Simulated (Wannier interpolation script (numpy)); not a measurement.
# The intrinsic anomalous Hall effect of Ni

Nickel (Ni) (space group Fm3̄m, No. 225); a = 3.524 Å. The ferromagnetic state has a spin moment of 0.67 μB an atom. The sum runs over 154 × 154 × 154 k-points of a Wannier model, built from a PBE run with spin–orbit coupling in Quantum ESPRESSO on 7 × 7 × 7 points, with Fermi occupations at 100 K. Moments lie along a cube edge. The conductivity is counted along the magnetisation, which points against the majority spins.

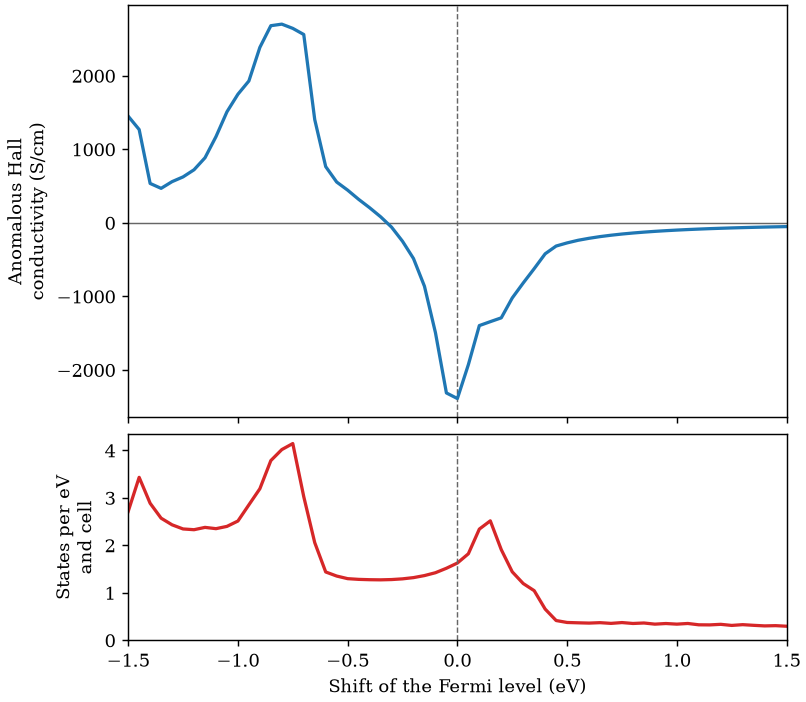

**What anomalous Hall conductivity does the plot give for the neutral crystal?** −2390 S/cm.

**Does the sign change within the plot, and where?** Yes, at about −0.30 eV.

**Would a small change of filling matter?** Yes: within ±0.1 eV the value runs from −2390 to −1400 S/cm.

Other potentials or Wannier functions can move such values by a tenth or more. Small kinks in the curve can come from the finite mesh. About −650 S/cm is measured for bulk nickel, as quoted by X. Wang and co-workers, arXiv:0708.0858 (2007), who compute −2203 S/cm with moments along a body diagonal. The value here has the measured sign and is 3.7 times the measured size. Part of the excess is put down to the functional, which splits nickel's spin bands too far. The horizontal axis shifts the Fermi level through fixed bands, a rough stand-in for doping or alloying. This is the intrinsic part alone; skew scattering and side jump are left out.

Wall times in the study that this comes from, which may hold more runs than are used here (PBE, spin-orbit, Ni, 1 atom, cutoff 1129.3 eV), on shared hosts:

| program | run | k-mesh | hardware | wall time |
| --- | --- | --- | --- | --- |
| Quantum ESPRESSO's pw.x | SCF | 10×10×10 | 4 MPI ranks of Intel Xeon Platinum 8488C (Sapphire Rapids) | 21 s |
| Quantum ESPRESSO's pw.x | states at fixed density | 7×7×7 | 4 MPI ranks of Intel Xeon Platinum 8488C (Sapphire Rapids) | 60 s |
| Wannier interpolation script | sums over meshes up to 154×154×154 | 7×7×7 | 4 threads of Intel Xeon Platinum 8488C (Sapphire Rapids) | 1.9 min |

Each time is that of one step. Some steps read the files of earlier runs, which need not all be listed here.
